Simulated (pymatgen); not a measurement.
# Simulated neutron powder pattern of Ta

Ta, tetragonal, space group P4₂/mnm (No. 136); a = 10.224 Å and c = 5.303 Å (computed by DFT). The neutron powder pattern was calculated from the crystal structure from 0° to 60° for neutrons of 2.0775 Å (kinematic theory, the nuclei alone scatter, the atoms at rest). Lines under 2 % of the strongest are left out. Each line is drawn as a peak 0.09° wide.

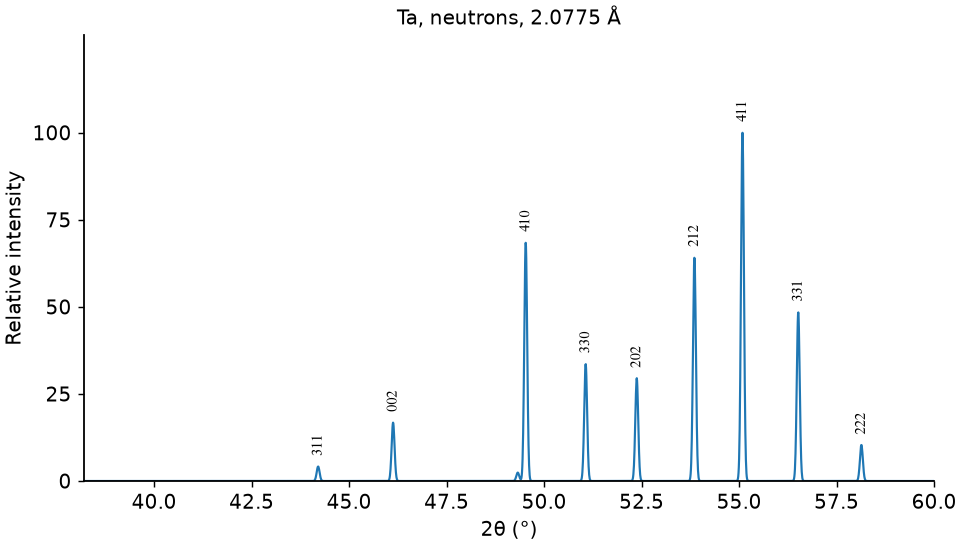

The highest line, (411), stands at 2θ = 55.09° (d = 2.246 Å). The next strongest, (410) at 49.53°, reaches 68 % of it. Six lines reach a fifth of the strongest: (410), (330), (202), (212), (411) and (331). (411) gathers 16 equivalent planes, which helps it to its height in a powder.

The nine strongest lines:

```
2θ (°)  d (Å)  hkl  planes  relative intensity
 44.21  2.761  311      16                   4
 46.13  2.651  002       2                  17
 49.53  2.480  410       8                  68
 51.07  2.410  330       4                  34
 52.38  2.354  202       8                  30
 53.85  2.294  212      16                  64
 55.09  2.246  411      16                 100
 56.52  2.194  331       8                  48
 58.14  2.138  222       8                  10
```

Cost of the run (pymatgen, neutron powder pattern, Ta): 1.2 s of wall time on 1 thread of Arm Neoverse V2, shared host.
